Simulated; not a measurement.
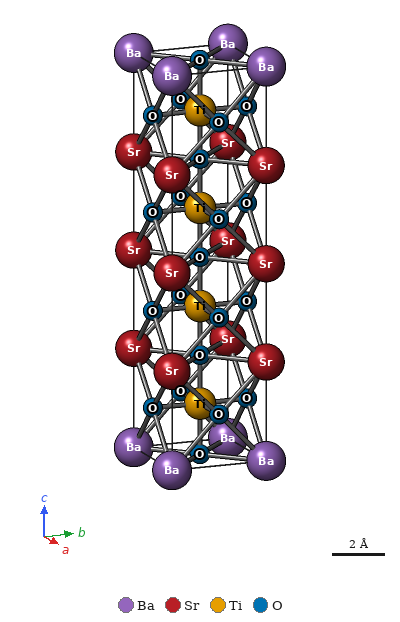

The structure (ball-and-stick view of the cell of the calculation, seen slightly off an axis). An atom can appear more than once, as a periodic image.

**Run report: BaSr$_{3}$Ti$_{4}$O$_{12}$, single-point calculation (part 1 of 2)**

BaSr$_{3}$Ti$_{4}$O$_{12}$ (20 atoms in the cell), computed with DFT PBEsol, scalar-relativistic, plane waves, PAW, spin-polarised.

The structure derives from a Materials Project entry. Figures and captions count atoms from 1; the log counts them from 0 in places.

Input file:
```yaml
crystal:
  lattice:
    - [3.968352, 0.0, 0.0]
    - [0.0, 3.968352, 0.0]
    - [0.0, 0.0, 15.876415]
  atoms:
    - { symbol: Ba, position: [0.0, 0.0, 0.0] }
    - { symbol: Sr, position: [0.0, 0.0, 0.25092] }
    - { symbol: Sr, position: [0.0, 0.0, 0.5] }
    - { symbol: Sr, position: [0.0, 0.0, 0.74908] }
    - { symbol: Ti, position: [0.5, 0.5, 0.128175], spin: 1.0 }
    - { symbol: Ti, position: [0.5, 0.5, 0.375439], spin: 1.0 }
    - { symbol: Ti, position: [0.5, 0.5, 0.624561], spin: 1.0 }
    - { symbol: Ti, position: [0.5, 0.5, 0.871825], spin: 1.0 }
    - { symbol: O, position: [0.0, 0.5, 0.129738] }
    - { symbol: O, position: [0.0, 0.5, 0.375192] }
    - { symbol: O, position: [0.0, 0.5, 0.624808] }
    - { symbol: O, position: [0.0, 0.5, 0.870262] }
    - { symbol: O, position: [0.5, 0.5, 0.0] }
    - { symbol: O, position: [0.5, 0.5, 0.251433] }
    - { symbol: O, position: [0.5, 0.5, 0.5] }
    - { symbol: O, position: [0.5, 0.5, 0.748567] }
    - { symbol: O, position: [0.5, 0.0, 0.129738] }
    - { symbol: O, position: [0.5, 0.0, 0.375192] }
    - { symbol: O, position: [0.5, 0.0, 0.624808] }
    - { symbol: O, position: [0.5, 0.0, 0.870262] }
basis:
  ecutwfc: 420
kpoints:
  mp_grid: { grid: [4, 4, 1] }
hamiltonian:
  xc: pbesol
scf:
  occupations: { method: gaussian, width: 0.1 }
  lower_state_search: "off"
output:
  forces: true
  stress: true
  eigenvalues: true
  populations: true
magnetization:
  spin_polarized: true
```

Launched with:
```bash
dft run input.yaml --threads 4 --pin off --max-ram 10240MiB --backend cpu --events-out ev --progress --plain --runs-dir out
```

Log:
```
Engine: dft, x86_64-unknown-linux-gnu
Pseudopotentials: kind: paw
Pseudopotential: Ba, paw, valence charge 10, recommended cutoff 420 eV (normal), Ba.paw
Pseudopotential: Sr, paw, valence charge 10, recommended cutoff 420 eV (normal), Sr.paw
Pseudopotential: Ti, paw, valence charge 12, recommended cutoff 420 eV (normal), Ti.paw
Pseudopotential: O, paw, valence charge 6, recommended cutoff 420 eV (normal), O.paw
Functional definition: PBEsol
  exchange = pbesol_x
  correlation = pbesol_c
Crystal: 20 atoms, lattice volume = 250.019 Å³
Basis set: ecut = 420 eV, 4877 PW (Γ), exchange–correlation on 54×54×216 points (8 copies of the dense FFT grid, shifted against one another)
Bands: 102, of which v1, the nominal top of the filled ones, is band 80 counted from 1 (79 counted from 0)
Symmetry: 16 space group operations
Space group: P4/mmm (ITA 123), of the structure as read, at distance tolerance 6.3e-5 Å
Magnetic group: BNS 123.339 (UNI 999), of the structure as read, at distance tolerance 6.3e-5 Å
k-points: 6 of 16
Non-local potential: Ba, projectors of the file, l = 0: 3, l = 1: 2, l = 2: 2, l = 3: 2
Non-local potential: Sr, projectors of the file, l = 0: 3, l = 1: 2, l = 2: 2
Non-local potential: Ti, projectors of the file, l = 0: 3, l = 1: 2, l = 2: 3, l = 3: 1
Non-local potential: O, projectors of the file, l = 0: 2, l = 1: 2, l = 2: 1
PAW form: soft (Blöchl's): semilocal exchange-correlation on the pseudo side does not see the compensation charge
PAW frozen core: Ba, regenerated for the run's functional, and the local potential with it (the file was generated under x = pbe(κ = 0.804, μ = 0.2195149727645171), c = pbe(β = 0.06672455060314922))
PAW frozen core: Sr, regenerated for the run's functional, and the local potential with it (the file was generated under x = pbe(κ = 0.804, μ = 0.2195149727645171), c = pbe(β = 0.06672455060314922))
PAW frozen core: Ti, regenerated for the run's functional, and the local potential with it (the file was generated under x = pbe(κ = 0.804, μ = 0.2195149727645171), c = pbe(β = 0.06672455060314922))
PAW frozen core: O, regenerated for the run's functional, and the local potential with it (the file was generated under x = pbe(κ = 0.804, μ = 0.2195149727645171), c = pbe(β = 0.06672455060314922))
PAW one-centre angular grid: Ba, 194 points (default); XC on 64 Gauss nodes
PAW one-centre angular grid: Sr, 110 points (default); XC on 64 Gauss nodes
PAW one-centre angular grid: Ti, 590 points (default); XC on 64 Gauss nodes
PAW one-centre angular grid: O, 110 points (default); XC on 64 Gauss nodes
Initial density: superposition of atomic densities (chi_scale 0.1, normalization cell, long waves kept (reshape's long-wave potential 0.53 eV rms))
Starting moments: Σ|m| = 4 μB on 4 of 20 sites
Initial wavefunctions: pseudopotential atomic-orbital guess
Functional: x = pbesol(κ = 0.804, μ = 0.12345679012345678), c = pbesol(β = 0.046)
SCF iter   1: F=—  HF=-33000.039608 eV  |F-HF|=—  |Δ(HF+E_count)|=         —  Δρ=4.82e-2 (↑4.82e-2 ↓3.50e-2)  dr2=9.39e0  dr2_m=2.31e0  M=0.007 μB ∫|m|=0.939 μB  β_m=0.30  ethr=3.10e-3  ⟨swp⟩=9.8  Hψ=6253  notcnv=0  defer=3
preconditioner: auto → Resta (q_TF=auto, 2.533 Å⁻¹)  ε∞=5.4  [insulator: Δε(μ)=0.214 eV  Ē_g=12.262 eV  σ=0.100 eV  W_gap=0.87  n_scr=68 (ndim 8)  ℏωp=25.7 eV  f_vac=0.000  D(μ)=0.32/eV (n_scr^D=2)  ε∞_Penn≈5.4]
spin=Collinear: Resta preconditioning applied to the charge; magnetization (m = ρ↑ − ρ↓) channel mixes plain (no charge-response kernel on spin).
SCF iter   2: F=—  HF=-32999.240596 eV  |F-HF|=—  |Δ(HF+E_count)|=   7.99e-1  Δρ=3.32e-2 (↑3.32e-2 ↓2.49e-2)  dr2=4.09e0  dr2_m=1.22e0  M=0.000 μB ∫|m|=0.749 μB  β_m=0.30  ethr=3.10e-3  ⟨swp⟩=2.4  Hψ=1512  notcnv=0  defer=184
SCF iter   3: F=—  HF=-32998.668533 eV  |F-HF|=—  |Δ(HF+E_count)|=   5.72e-1  Δρ=1.96e-2 (↑1.55e-2 ↓1.96e-2)  dr2=3.81e-1  dr2_m=6.28e-1  M=0.000 μB ∫|m|=0.649 μB  β_m=0.30  ethr=2.56e-3  ⟨swp⟩=5.2  Hψ=2639  notcnv=0  defer=176
SCF iter   4: F=—  HF=-32998.727981 eV  |F-HF|=—  |Δ(HF+E_count)|=   5.94e-2  Δρ=1.42e-2 (↑1.13e-2 ↓1.42e-2)  dr2=1.21e-1  dr2_m=3.42e-1  M=0.000 μB ∫|m|=0.512 μB  β_m=0.30  ethr=2.38e-4  ⟨swp⟩=3.1  Hψ=1931  notcnv=0  defer=180
SCF iter   5: F=—  HF=-32998.775840 eV  |F-HF|=—  |Δ(HF+E_count)|=   4.79e-2  Δρ=9.39e-3 (↑9.39e-3 ↓9.00e-3)  dr2=1.31e-2  dr2_m=1.88e-1  M=0.000 μB ∫|m|=0.402 μB  β_m=0.30  ethr=7.58e-5  ⟨swp⟩=2.6  Hψ=2036  notcnv=0  defer=180
SCF iter   6: F=—  HF=-32998.806978 eV  |F-HF|=—  |Δ(HF+E_count)|=   3.11e-2  Δρ=6.76e-3 (↑6.76e-3 ↓6.76e-3)  dr2=3.73e-3  dr2_m=1.03e-1  M=0.000 μB ∫|m|=0.322 μB  β_m=0.30  ethr=8.20e-6  ⟨swp⟩=2.3  Hψ=1911  notcnv=0  defer=177
SCF iter   7: F=—  HF=-32998.823681 eV  |F-HF|=—  |Δ(HF+E_count)|=   1.67e-2  Δρ=5.16e-3 (↑5.16e-3 ↓4.85e-3)  dr2=4.58e-4  dr2_m=5.73e-2  M=0.000 μB ∫|m|=0.257 μB  β_m=0.30  ethr=2.33e-6  ⟨swp⟩=2.0  Hψ=1829  notcnv=0  defer=177
Mixer restart at iter 7: flushing history
spin-set hold released at iteration 7 (site moments contracting): the magnetisation degrees of freedom join the quasi-Newton model from the next iteration; the mixer history was flushed
SCF iter   8: F=—  HF=-32998.832259 eV  |F-HF|=—  |Δ(HF+E_count)|=   8.58e-3  Δρ=3.80e-3 (↑3.80e-3 ↓3.68e-3)  dr2=1.75e-4  dr2_m=3.20e-2  M=0.000 μB ∫|m|=0.206 μB  β_m=0.65  ethr=2.86e-7  ⟨swp⟩=2.1  Hψ=1834  notcnv=0  defer=177
SCF iter   9: F=—  HF=-32998.843808 eV  |F-HF|=—  |Δ(HF+E_count)|=   1.15e-2  Δρ=5.19e-4 (↑5.19e-4 ↓2.22e-4)  dr2=3.93e-4  dr2_m=2.76e-4  M=0.000 μB ∫|m|=0.036 μB  β_m=0.74  ethr=1.10e-7  ⟨swp⟩=3.1  Hψ=2350  notcnv=0  defer=178
SCF iter  10: F=—  HF=-32998.843950 eV  |F-HF|=—  |Δ(HF+E_count)|=   1.42e-4  Δρ=3.71e-4 (↑1.29e-4 ↓3.71e-4)  dr2=4.77e-4  dr2_m=6.82e-5  M=0.000 μB ∫|m|=0.019 μB  β_m=0.70  ethr=1.10e-7  ⟨swp⟩=2.2  Hψ=2009  notcnv=0  defer=178
SCF iter  11: F=—  HF=-32998.843902 eV  |F-HF|=—  |Δ(HF+E_count)|=   4.81e-5  Δρ=9.03e-5 (↑9.03e-5 ↓4.14e-5)  dr2=1.03e-5  dr2_m=8.82e-6  M=0.000 μB ∫|m|=0.007 μB  β_m=0.82  ethr=1.10e-7  ⟨swp⟩=2.0  Hψ=2000  notcnv=0  defer=178
SCF iter  12: F=—  HF=-32998.846877 eV  |F-HF|=—  |Δ(HF+E_count)|=   2.97e-3  Δρ=1.50e-5 (↑1.30e-5 ↓1.50e-5)  dr2=5.94e-7  dr2_m=1.58e-7  M=0.000 μB ∫|m|=0.001 μB  β_m=0.81  ethr=6.45e-9  ⟨swp⟩=2.2  Hψ=2218  notcnv=0  defer=178
SCF iter  13: F=—  HF=-32998.846877 eV  |F-HF|=—  |Δ(HF+E_count)|=   1.62e-7  Δρ=6.28e-6 (↑6.00e-6 ↓6.28e-6)  dr2=1.69e-7  dr2_m=1.46e-8  M=0.000 μB ∫|m|=0.000 μB  β_m=0.87  ethr=3.71e-10  ⟨swp⟩=2.0  Hψ=2008  notcnv=0  defer=178
iter 14 did not close the SCF: its close was put off for a magnetic moment that had not settled (scf_convergence_deferred on its scf_iter line)
SCF iter  14: F=-32998.846877 eV  HF=-32998.846877 eV  |F-HF|=6.02e-8  |Δ(HF+E_count)|=   2.98e-8  Δρ=2.84e-6 (↑2.84e-6 ↓2.74e-6)  dr2=6.60e-8  dr2_m=3.16e-10  M=0.000 μB ∫|m|=0.000 μB  β_m=0.77  ethr=6.25e-11  ⟨swp⟩=15.8  Hψ=8282  notcnv=0
iter 15 met the thresholds in force, and the SCF goes on: an eigenvalue changes by 0.12 meV, over its tolerance of 0.06 meV (output.eigenvalues, Limitations)
SCF iter  15: F=-32998.846877 eV  HF=-32998.846877 eV  |F-HF|=8.01e-9  |Δ(HF+E_count)|=   1.16e-8  Δρ=1.07e-6 (↑1.04e-6 ↓1.07e-6)  dr2=9.14e-9  dr2_m=3.94e-11  M=0.000 μB ∫|m|=0.000 μB  β_m=0.66  ethr=4.13e-11  ⟨swp⟩=1.8  Hψ=3095  notcnv=0
SCF iter  16: F=-32998.846877 eV  HF=-32998.846877 eV  |F-HF|=1.38e-10  |Δ(HF+E_count)|=   1.63e-9  Δρ=2.78e-7 (↑2.55e-7 ↓2.78e-7)  dr2=3.63e-10  dr2_m=1.39e-11  M=0.000 μB ∫|m|=0.000 μB  ethr=5.71e-12  ⟨swp⟩=1.0  Hψ=2969  notcnv=0
WARN: the starting moments were not kept: the SCF closed with an absolute magnetisation of 8.2e-6 μB, where they sum to 4 μB in size (4 sites). That is at most 0.1 of that sum. Measured as dr2_m measures the in/out step, that magnetisation stands 3.7e-12 eV from none, at or under the dr2_threshold of 1.0e-7 eV: it is no larger than a step whose dr2_m would equal this threshold. The system may hold no moment; this SCF shows only that its start led to no more than that. To try another start: raise the starting moments (crystal.atoms[].spin, magnetization.per_species, magnetization.initial_magnetization, or on a non-collinear deck that types none of these the spinor_matrix: blocks that start its atoms; where the total moment is fixed, keep their sum and leave initial_magnetization as it is; typed ones take the place of any that the run laid by itself, positive ones on a crystal's lanthanoids without a Hubbard term where scf.initial_density.shell_occupations: [] is typed) or, if the notice of its spin-set hold's release reads "site moments contracting" or "site moments show no strong build", lengthen the hold (scf.mixing.spin_hold: { on: { confirm: 4 } }). Each may lead to a state that holds a moment. A second SCF, from the converged charge density, with the starting moments and any scf.initial_density.shell_occupations laid on it anew, would have followed, and was not run: the deck does not ask for one (magnetization.retry_lost_moments is false, the default). To let it run, set magnetization.retry_lost_moments: true and run the deck again, where that key's refused combinations let it; where memory then withholds it, that run's warning says so.
SCF 1 converged in 16 iterations: F = -32998.846877 eV  dr2 = 3.63e-10
  greatest PAW one-centre occupation: 0.999 electrons in one spin orbital (limit 2), on the Ti atom at site 6 (counted from 0), in its partial waves of l = 0
```

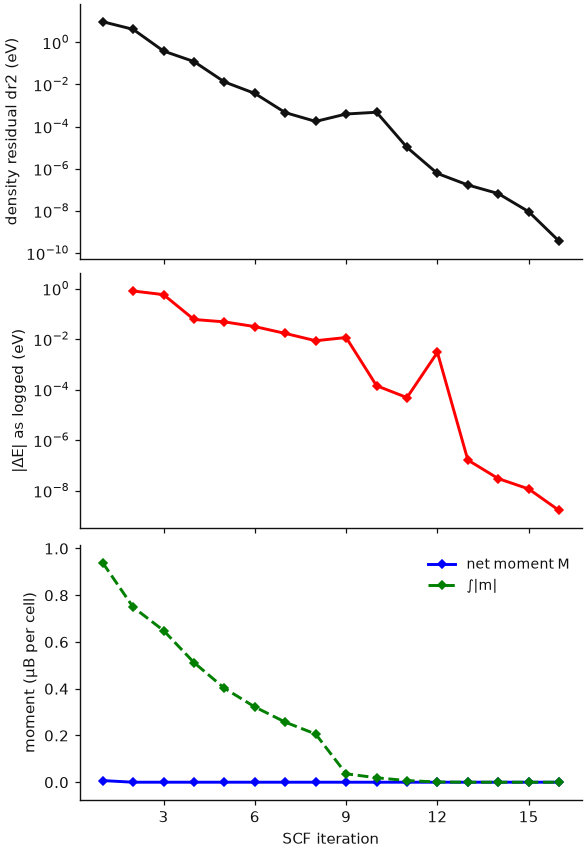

Convergence of the self-consistent field: density residual dr2, size of the energy change and magnetic moment against the SCF iteration. The residual comes down, with one marked jump up, by a factor of about 2, at step 9. The net moment stays at 0.0 μB per cell, and ∫|m| falls to zero.

```
SCF converged after 16 iterations
an eigenvalue changed by more than its tolerance at an iteration that met the thresholds in force, so the SCF went on 1 time: the last check found none over its tolerance
Magnetization: 0.0000 μB (80.0000 up, 80.0000 down)
Absolute magnetization: 0.0000 μB (∫|ρ↑−ρ↓|, with the PAW one-centre terms)
Spin contamination: 0.0000 ħ² per cell (⟨S²⟩ above its minimum at these occupations)
Per-site moments (μB) at R_I (Å): [(-2.850479950120825e-8, 1.1574950513507694), (-1.8489776490204867e-8, 1.1400594869379286), (-1.0488472408188732e-8, 1.1567158251936782), (-1.8489776496508062e-8, 1.1400594869379286), (-4.479191385837823e-7, 0.8072192535288751), (-4.4423740188570843e-7, 0.812117921377125), (-4.4423740184780646e-7, 0.8121179213771247), (-4.4791913855010846e-7, 0.8072192535288747), (2.9307598565278306e-7, 0.8185366058434959), (2.632454668494176e-7, 0.8184741984981302), (2.6324546685901687e-7, 0.8184741984981302), (2.9307598563087365e-7, 0.8185366058434959), (1.403076223612995e-7, 0.8394207907078126), (4.86903179457256e-7, 0.8072192535288751), (3.171906739741633e-7, 0.8157526281361873), (4.869031794613354e-7, 0.8072192535288747), (2.9307598562116025e-7, 0.8185366058434959), (2.6324546685771244e-7, 0.8184741984981302), (2.632454668832056e-7, 0.8184741984981302), (2.930759856094454e-7, 0.8185366058434959)]
Free energy (F): -32998.846877 eV
Harris-Foulkes:  -32998.846877 eV  (|F-HF|=1.38e-10)
Internal energy: -32998.846877 eV  (E = F + TS)
E sigma→0 (E₀):  -32998.846877 eV
Fermi energy:    10.410428 eV
--- Per-component energies (eV) ---
  E_band       = -834.253315
  E_kinetic    = 4087.542467
  E_local      = -9406.412881  (includes V_loc(G=0)·N_el)
  E_nonlocal   = 1259.852706
  E_hartree    = 3359.214289
  E_xc         = -1954.104232
  E_vxc        = -2243.158110  (∫ρ·V_xc dr)
  E_paw        = -18977.664426  (= ΣΔE_a)
  E_vpaw       = -1250.535548  (= ΣTr[D̂ρ^β])
  E_aug_tail   = 0.029909  (compensation charges beyond the density's cutoff)
  E_ewald      = -11368.840175
  E_core_change = 1.535468  (= ΣΔE_core)
  E_smearing   = -0.000000  (= −TS)
  E_closure    = 0.000000  (closes the sum)
  Σ components = -32998.846877   (vs F -32998.846877, Δ=0.00e0)
```

Cost: the PBEsol single point behind this (20 atoms in its input) took 22 s of wall time on 4 threads of Intel Xeon at 2.5 GHz (Skylake/Cascade Lake), with a peak memory of 1.1 GiB. The host was shared, and the program was a development build.
